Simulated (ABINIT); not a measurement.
**LiTaO3 (R3c): G0W0 with ABINIT, start to end**

Aim: the G0W0 gap of LiTaO3 (R3c) on PBE, step by step.

Main program and level: ABINIT 10.8.3; PBE and many-body steps on it, plane waves.

**1. Set-up**

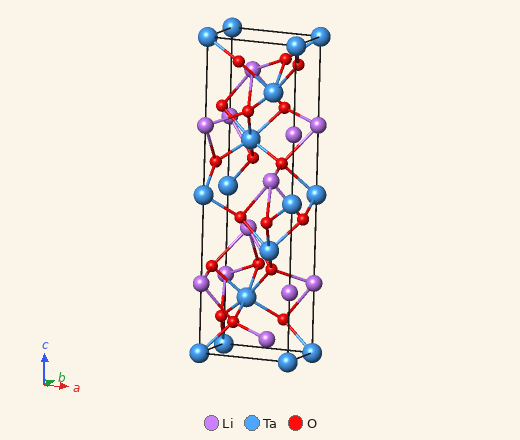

The starting structure, seen slightly off an axis (lithium purple, tantalum blue, oxygen red). This picture shows the conventional cell, with its axes. Bonds to atoms that aren't drawn are left out. Some periodic images of atoms are drawn too.

As a file:

```cif
data_structure
_symmetry_space_group_name_H-M 'P 1'
_symmetry_Int_Tables_number 1
_cell_length_a 5.4738
_cell_length_b 5.4738
_cell_length_c 5.4738
_cell_angle_alpha 56.171
_cell_angle_beta 56.171
_cell_angle_gamma 56.171
_cell_volume 105.69
loop_
_atom_site_label
_atom_site_type_symbol
_atom_site_fract_x
_atom_site_fract_y
_atom_site_fract_z
_atom_site_occupancy
Li1 Li 0.28080 0.28080 0.28080 1
Li2 Li 0.78080 0.78080 0.78080 1
Ta3 Ta 0.00090 0.00090 0.00090 1
Ta4 Ta 0.50090 0.50090 0.50090 1
O5 O 0.11927 0.36370 0.72643 1
O6 O 0.72643 0.11927 0.36370 1
O7 O 0.36370 0.72643 0.11927 1
O8 O 0.22643 0.86370 0.61927 1
O9 O 0.86370 0.61927 0.22643 1
O10 O 0.61927 0.22643 0.86370 1
```

The cell and positions come from the Crystallography Open Database and are kept as given unless a step says otherwise. Spin-orbit coupling is left out unless a step names it.

**2. Ground state**

This step: ABINIT 10.8.3; DFT, PBE, plane waves, norm-conserving pseudopotentials.

The ground-state density comes first.

The input, run.abi:

```
acell 3*1.0 Angstrom
rprim 
  2.576999999999 1.487831643701 4.594333333300
  -2.576999999999 1.487831643701 4.594333333300
  -0.000000000000 -2.975663287402 4.594333333300
ntypat 3
znucl 3 73 8
natom 10
typat 1 1 2 2 3 3 3 3 3 3
xred 
  0.280800000000 0.280800000000 0.280800000000
  0.780800000000 0.780800000000 0.780800000000
  0.000900000000 0.000900000000 0.000900000000
  0.500900000000 0.500900000000 0.500900000000
  0.119270000000 0.363700000000 0.726430000000
  0.726430000000 0.119270000000 0.363700000000
  0.363700000000 0.726430000000 0.119270000000
  0.226430000000 0.863700000000 0.619270000000
  0.863700000000 0.619270000000 0.226430000000
  0.619270000000 0.226430000000 0.863700000000
pp_dirpath "pseudos"
pseudos "Li.upf, Ta.upf, O.upf"
ecut 36
ngkpt 6 6 6
nshiftk 1
shiftk 0 0 0
kptopt 1
chksymbreak 0
nband 43
occopt 1
tolvrs 1e-10
nstep 60
prtwf 0
indata_prefix "in"
outdata_prefix "out"
tmpdata_prefix "tmp"
```

On the command line:

```console
$ OMP_NUM_THREADS=1 mpirun -n 8 abinit run.abi > log
```

Numbers of over 12 decimals in the logs are rounded to 6 here.

The program printed:

```text
.Version 10.8.3 of ABINIT. v10.8.2 released Aug 2026.

 Symmetries : space group R3 c (#161); Bravais hR (rhombohedral)
================================================================================
 Values of the parameters that define the memory need of the present run
     intxc =       0    ionmov =       0      iscf =       7    lmnmax =       8
     lnmax =       8     mgfft =      60  mpssoang =       4    mqgrid =    3001
     natom =      10  nloc_mem =       1    nspden =       1   nspinor =       1
    nsppol =       1      nsym =       6    n1xccc =    2501    ntypat =       3
    occopt =       1   xclevel =       2
-    mband =          43        mffmem =           1         mkmem =           4
       mpw =        7382          nfft =      216000          nkpt =          32
================================================================================
  Rough estimation (10% accuracy) of disk space for files :
================================================================================

--------------------------------------------------------------------------------
------------- Echo of variables that govern the present computation ------------
--------------------------------------------------------------------------------
 -outvars: echo values of preprocessed input variables --------
            acell      1.8897261259E+00  1.8897261259E+00  1.8897261259E+00 Bohr

      chksymbreak           0
             ecut      3.60000000E+01 Hartree
-          fftalg         312

              ixc     -101130
              kpt      0.00000000E+00  0.00000000E+00  0.00000000E+00
                       1.66666667E-01  0.00000000E+00  0.00000000E+00
                       3.33333333E-01  0.00000000E+00  0.00000000E+00
                       5.00000000E-01  0.00000000E+00  0.00000000E+00
                       1.66666667E-01  1.66666667E-01  0.00000000E+00
                       3.33333333E-01  1.66666667E-01  0.00000000E+00
                       5.00000000E-01  1.66666667E-01  0.00000000E+00
                      -3.33333333E-01  1.66666667E-01  0.00000000E+00
                      -1.66666667E-01  1.66666667E-01  0.00000000E+00
   [... 21 further rows ...]
                      -3.33333333E-01  5.00000000E-01  3.33333333E-01
                       5.00000000E-01  5.00000000E-01  5.00000000E-01
         kptrlatt        6    0    0      0    6    0      0    0    6
          kptrlen      5.84378907E+01
P           mkmem           4
            natom          10
            nband          43
            ngfft          60      60      60
             nkpt          32
            nstep          60
             nsym           6
           ntypat           3
              occ      2.000000  2.000000  2.000000  2.000000  2.000000  2.000000
                       2.000000  2.000000  2.000000  2.000000  2.000000  2.000000
                       2.000000  2.000000  2.000000  2.000000  2.000000  2.000000
                       2.000000  2.000000  2.000000  2.000000  2.000000  2.000000
                       2.000000  2.000000  2.000000  2.000000  2.000000  2.000000
                       2.000000  2.000000  2.000000  2.000000  0.000000  0.000000
                       0.000000  0.000000  0.000000  0.000000  0.000000  0.000000
                       0.000000
            prtwf           0
            rprim      2.5770000000E+00  1.4878316437E+00  4.5943333333E+00
[...]
spgroup         161

           tolvrs      1.00000000E-10

             xred      2.8080000000E-01  2.8080000000E-01  2.8080000000E-01
[...]
znucl        3.00000   73.00000    8.00000

================================================================================

 chkinp: Checking input parameters for consistency.

================================================================================
== DATASET  1 ==================================================================
-   mpi_nproc: 8, omp_nthreads: 1 (-1 if OMP is not activated)

--- !DatasetInfo
iteration_state: {dtset: 1, }
dimensions: {natom: 10, nkpt: 32, mband: 43, nsppol: 1, nspinor: 1, nspden: 1, mpw: 7382, }
cutoff_energies: {ecut:  36.0, pawecutdg:  -1.0, }
electrons: {nelect:   6.80000000E+01, charge:   0.00000000E+00, occopt:   1.00000000E+00, tsmear:   1.00000000E-02, }

 Real(R)+Recip(G) space primitive vectors, cartesian coordinates (Bohr,Bohr^-1):
 R(1)=  4.8698242  2.8115943  8.6820317  G(1)=  0.1026731  0.0592783  0.0383935
 R(2)= -4.8698242  2.8115943  8.6820317  G(2)= -0.1026731  0.0592783  0.0383935
 R(3)=  0.0000000 -5.6231887  8.6820317  G(3)=  0.0000000 -0.1185567  0.0383935
 Unit cell volume ucvol=  7.1324472E+02 bohr^3
 Angles (23,13,12)=  5.61709503E+01  5.61709503E+01  5.61709503E+01 degrees

 getcut: wavevector=  0.0000  0.0000  0.0000  ngfft=  60  60  60
         ecut(hartree)=     36.000   => boxcut(ratio)=   2.14780

--- Pseudopotential description ------------------------------------------------
- Li Generated using ONCVPSP code by D. R. Hamann
-  3.00000   3.00000  171031                  znucl, zion, pspdat
12 -101130 1 -1 1944                          pspcod,pspxc,lmax,lloc,mmax
     nproj     2     2     0     0
  pspatm : epsatm=    2.74360059
         --- l  ekb(1:nproj) -->
[...]
sigma(3 3)= -1.01569047E-04  sigma(2 1)=  0.00000000E+00

--- !ResultsGS
iteration_state: {dtset: 1, }
comment   : Summary of ground state results
lattice_vectors:
- [  4.8698242,   2.8115943,   8.6820317, ]
- [ -4.8698242,   2.8115943,   8.6820317, ]
- [ -0.0000000,  -5.6231887,   8.6820317, ]
lattice_lengths: [  10.34398,   10.34398,   10.34398, ]
lattice_angles: [ 56.171,  56.171,  56.171, ] # degrees, (23, 13, 12)
lattice_volume:   7.1324472E+02
convergence: {deltae:  2.160E-12, res2:  5.121E-11, residm:  1.982E-04, diffor: null, }
etotal    :  -2.44361160E+02
entropy   :   0.00000000E+00
fermie    :   1.58381144E-01
cartesian_stress_tensor: # hartree/bohr^3
- [ -9.90638594E-05,   0.00000000E+00,   0.00000000E+00, ]
- [  0.00000000E+00,  -9.90638594E-05,   0.00000000E+00, ]
- [  0.00000000E+00,   0.00000000E+00,  -1.01569047E-04, ]
pressure_GPa:   2.9391E+00
xred      :
- [  2.8080E-01,   2.8080E-01,   2.8080E-01, Li]
- [  7.8080E-01,   7.8080E-01,   7.8080E-01, Li]
- [  9.0000E-04,   9.0000E-04,   9.0000E-04, Ta]
- [  5.0090E-01,   5.0090E-01,   5.0090E-01, Ta]
- [  1.1927E-01,   3.6370E-01,   7.2643E-01,  O]
- [  7.2643E-01,   1.1927E-01,   3.6370E-01,  O]
- [  3.6370E-01,   7.2643E-01,   1.1927E-01,  O]
- [  2.2643E-01,   8.6370E-01,   6.1927E-01,  O]
- [  8.6370E-01,   6.1927E-01,   2.2643E-01,  O]
- [  6.1927E-01,   2.2643E-01,   8.6370E-01,  O]
cartesian_forces: # hartree/bohr
- [  2.57612857E-19,   2.71106025E-20,   9.29896107E-04, ]
- [  7.95034024E-20,  -2.86972698E-19,   9.29896107E-04, ]
- [ -4.72198983E-19,   4.94803476E-20,  -2.34702297E-03, ]
- [  3.17700795E-19,   4.94803476E-20,  -2.34702297E-03, ]
- [ -2.62129299E-03,   8.63244335E-04,   4.72375621E-04, ]
- [  5.63054971E-04,  -2.70172849E-03,   4.72375621E-04, ]
- [  2.05823802E-03,   1.83848415E-03,   4.72375621E-04, ]
- [ -2.05823802E-03,   1.83848415E-03,   4.72375621E-04, ]
- [  2.62129299E-03,   8.63244335E-04,   4.72375621E-04, ]
- [ -5.63054971E-04,  -2.70172849E-03,   4.72375621E-04, ]
force_length_stats: {min:   9.29896107E-04, max:   2.79991187E-03, mean:   2.33533094E-03, }

 Integrated electronic density in atomic spheres:
 ------------------------------------------------
 Atom  Sphere_radius  Integrated_density
[...]
================================================================================

 ----iterations are completed or convergence reached----

 Mean square residual over all n,k,spin=   49.301E-08; max=  19.815E-05
 reduced coordinates (array xred) for   10 atoms
[...]
0.363700000000      0.726430000000      0.119270000000
       0.226430000000      0.863700000000      0.619270000000
       0.863700000000      0.619270000000      0.226430000000
       0.619270000000      0.226430000000      0.863700000000
 rms dE/dt=  1.3357E-02; max dE/dt=  2.0379E-02; dE/dt below (all hartree)
    1      -0.008071192050     -0.008071192050     -0.008071192050
    2      -0.008071192050     -0.008071192050     -0.008071192050
    3       0.020379123377      0.020379123377      0.020379123377
    4       0.020379123377      0.020379123377      0.020379123377
    5       0.006239158560     -0.019291313661      0.000755201080
    6       0.000755201080      0.006239158560     -0.019291313661
    7      -0.019291313661      0.000755201080      0.006239158560
    8       0.000755201080     -0.019291313661      0.006239158560
    9      -0.019291313661      0.006239158560      0.000755201080
   10       0.006239158560      0.000755201080     -0.019291313661

 cartesian coordinates (angstrom) at end:
[...]
cartesian forces (hartree/bohr) at end:
[...]
frms,max,avg= 1.4116596E-03 2.7017285E-03   0.000E+00  0.000E+00 -2.529E-07 h/b

 cartesian forces (eV/Angstrom) at end:
[...]
6      0.028953    -0.138928     0.024291
    7      0.105839     0.094539     0.024291
    8     -0.105839     0.094539     0.024291
    9      0.134792     0.044390     0.024291
   10     -0.028953    -0.138928     0.024291
 frms,max,avg= 7.2590456E-02 1.3892846E-01   0.000E+00  0.000E+00 -1.300E-05 e/A
 length scales=  1.889726125908  1.889726125908  1.889726125908 bohr
              =  1.000000000000  1.000000000000  1.000000000000 angstroms
 prteigrs : about to open file out_EIG
 Fermi (or HOMO) energy (hartree) =   0.15838   Average Vxc (hartree)=  -0.40482
 Eigenvalues (hartree) for nkpt=  32  k points:
 kpt#   1, nband= 43, wtk=  0.00463, kpt=  0.0000  0.0000  0.0000 (reduced coord)
  -2.30126   -2.30110   -1.40782   -1.40772   -1.07567   -1.07567   -1.07447   -1.07149
  -1.07149   -1.06957   -0.47852   -0.44571   -0.44571   -0.40984   -0.40433   -0.40433
  -0.01471   -0.01263   -0.01263    0.00109    0.00109    0.01163    0.07386    0.07386
   0.08025    0.11075    0.13023    0.13377    0.13377    0.14047    0.14047    0.14473
   0.15764    0.15764    0.30279    0.30279    0.31527    0.37741    0.37741    0.39748
   0.41669    0.48910    0.48912
 prteigrs : prtvol=0 or 1, do not print more k-points.

--- !EnergyTerms
iteration_state     : {dtset: 1, }
comment             : Components of total free energy in Hartree
kinetic             :  1.11117725473587E+02
hartree             :  5.24055028433359E+01
xc                  : -5.82054013775683E+01
Ewald energy        : -1.64799577323242E+02
psp_core            :  8.20222190936656E+00
local_psp           : -1.77684031923946E+02
non_local_psp       : -1.53975996413853E+01
total_energy        : -2.44361160039853E+02
total_energy_eV     : -6.64940590936043E+03
band_energy         : -3.01051285497031E+01

 Cartesian components of stress tensor (hartree/bohr^3)
  sigma(1 1)= -9.90638594E-05  sigma(3 2)=  0.00000000E+00
  sigma(2 2)= -9.90638594E-05  sigma(3 1)=  0.00000000E+00
  sigma(3 3)= -1.01569047E-04  sigma(2 1)=  0.00000000E+00

-Cartesian components of stress tensor (GPa)         [Pressure=  2.9391E+00 GPa]
- sigma(1 1)= -2.91455937E+00  sigma(3 2)=  0.00000000E+00
- sigma(2 2)= -2.91455937E+00  sigma(3 1)=  0.00000000E+00
- sigma(3 3)= -2.98826454E+00  sigma(2 1)=  0.00000000E+00

== END DATASET(S) ==============================================================
================================================================================

 -outvars: echo values of variables after computation  --------
           etotal     -2.4436116004E+02
            nband          43
             nkpt          32
          spgroup         161
 [... the other variables as echoed above ...]

 Calculation completed.
```

Elapsed: 84 s, on 8 MPI ranks of Arm Neoverse V2, shared host; peak memory 1.1 GiB.

Numbers from this step:

```yaml
total_energy: -6649.4059 eV
gap: 3.930 eV
k_of_the_valence_top: 0.1667, 0.1667, 0.1667
k_of_the_conduction_bottom: 0, 0, 0
least_direct_gap: 3.950 eV
pressure: 2.939 GPa
```

The gap is indirect, with the least direct gap 0.02 eV higher.

The cutoff was set for levels, not for stress, so the pressure can be off by some GPa.

(Part 1 of 3 ends here.)

[Paths, hosts, dates, memory and timing lines, banners, echoed tables and standing remarks are left out of the program output.]

[Logs are printed without paths, hosts, clocks, repeated set-up lines and the standing remarks that a program may print on its own settings, such as how far it seeks lower states.]

[Runs of the session that timed out or met a known fault of the program may be left out.]

[Hosts, paths, dates, database ids (printed as entryN), source tags and the programs' standing remarks are cut or masked in the printed files.]

[G0W0 gaps are taken among the corrected bands and points alone; a level outside them can change the order at an edge.]

[Where the unnamed code stands beside ABINIT at settings called matched, ABINIT's density can come from a denser mesh and the files from another edition; pairs whose starting gaps differed by over 0.03 eV were left out, so agreement reads better than it is.]
